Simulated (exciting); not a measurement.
# The Lu L₃ absorption edge of RbLuSe₂ from the Bethe–Salpeter equation

RbLuSe₂ in the trigonal space group R3̄m, a = 4.129 Å and c = 23.614 Å. The absorbing Lu atom has six Se at 2.84 Å as nearest neighbours. The Lu L₃ edge comes from the Bethe–Salpeter equation on LDA bands in exciting, an all-electron program, with 49 empty bands on 3 × 3 × 3 k-points and a Lorentzian half width of 2.34 eV. The legend names which part of the interaction between the excited electron and the core hole is kept.

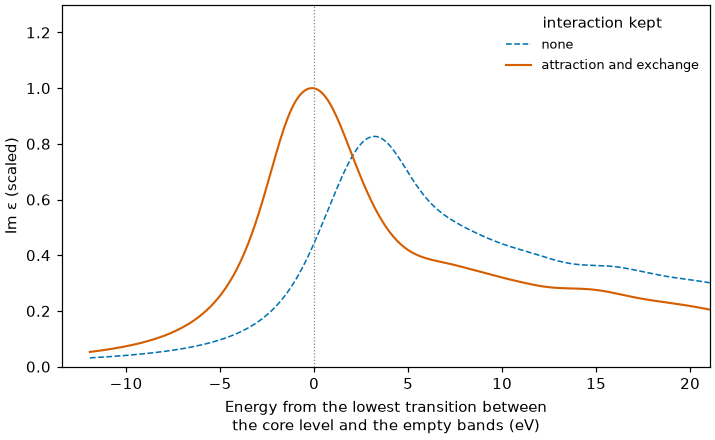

In the range drawn the curve without any interaction is highest at 3.2 eV, the one with the full interaction at −0.1 eV. Of the absorption drawn, the part below 3 eV rises from 30 to 54 %: the attraction between the electron and the hole moves weight down. The first bright line lies 1.4 eV below the plot's zero: there the electron is bound to the core hole, though the broadening merges the line with its neighbours. On 27 k-points such energies aren't converged. With 27 k-points the small features at higher energy aren't all real. The computed onset is no measured edge energy, so only energy differences are shown.

Measured cost of this study's runs, whether or not they are used above (exciting, LDA, LAPW, RbLuSe2, 4 atoms, k-mesh 3×3×3), on shared hosts:

| run | empty bands | hardware | runs | wall time |
| --- | --- | --- | --- | --- |
| SCF | – | 4 MPI ranks of Intel Xeon at 2.70GHz | 2 | 82 to 87 s each |
| core-level BSE | 49 | 4 MPI ranks of Intel Xeon at 2.70GHz | 1 | 49 min |
| independent-particle core spectrum, from stored matrix elements | 49 | 4 threads of Intel Xeon at 2.70GHz | 1 | 4.5 s |

Each time is that of one step. Some steps read the files of earlier runs, which need not all be listed here.
